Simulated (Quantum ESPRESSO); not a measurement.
# Infrared lines of AgBr

AgBr (space group F4̄3m, No. 216), with a = 6.030 Å. Zone-centre modes computed with LDA in Quantum ESPRESSO (a plane-wave cutoff of 1170 eV and 6 × 6 × 6 k-points), at the computed lattice constants. Each line is drawn with a width of 4 cm⁻¹, chosen for the plot; the lines are those of transverse modes, and the longitudinal ones of polar modes lie higher.

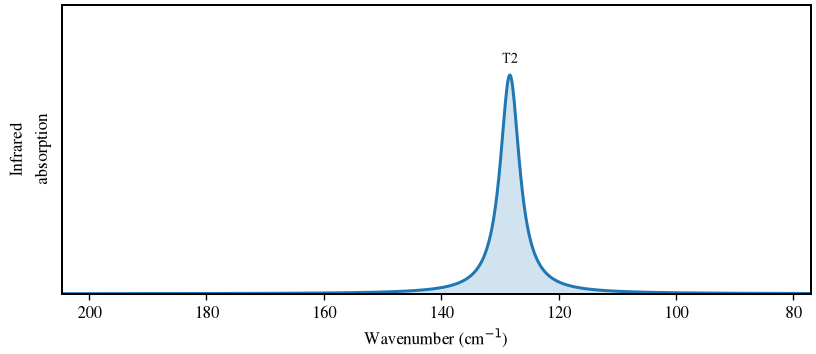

With two atoms in the primitive cell there are 3 optical modes. The two transverse ones lie at 128.3 cm⁻¹; the longitudinal one is lifted by its electric field.

AgBr normally takes another structure (Fm3̄m).

Wall times in the study that this comes from, which may hold more runs than are used here (LDA, AgBr, 2 atoms, k-mesh 6×6×6, cutoff 86 Ry), on shared hosts:

| program | run | hardware | wall time |
| --- | --- | --- | --- |
| Quantum ESPRESSO's pw.x | SCF | 4 MPI ranks of Intel Xeon 6975P-C (Granite Rapids) | 5.5 s |
| Quantum ESPRESSO's ph.x | phonons by linear response | 4 MPI ranks of Intel Xeon 6975P-C (Granite Rapids) | 2.1 min |
| Quantum ESPRESSO's dynmat.x | zone-centre modes, IR and Raman | 1 thread of Intel Xeon 6975P-C (Granite Rapids) | 0.64 s |

Each time is that of one step. Some steps read the files of earlier runs, which need not all be listed here.

[This study's Quantum ESPRESSO runs used version 7.5.]
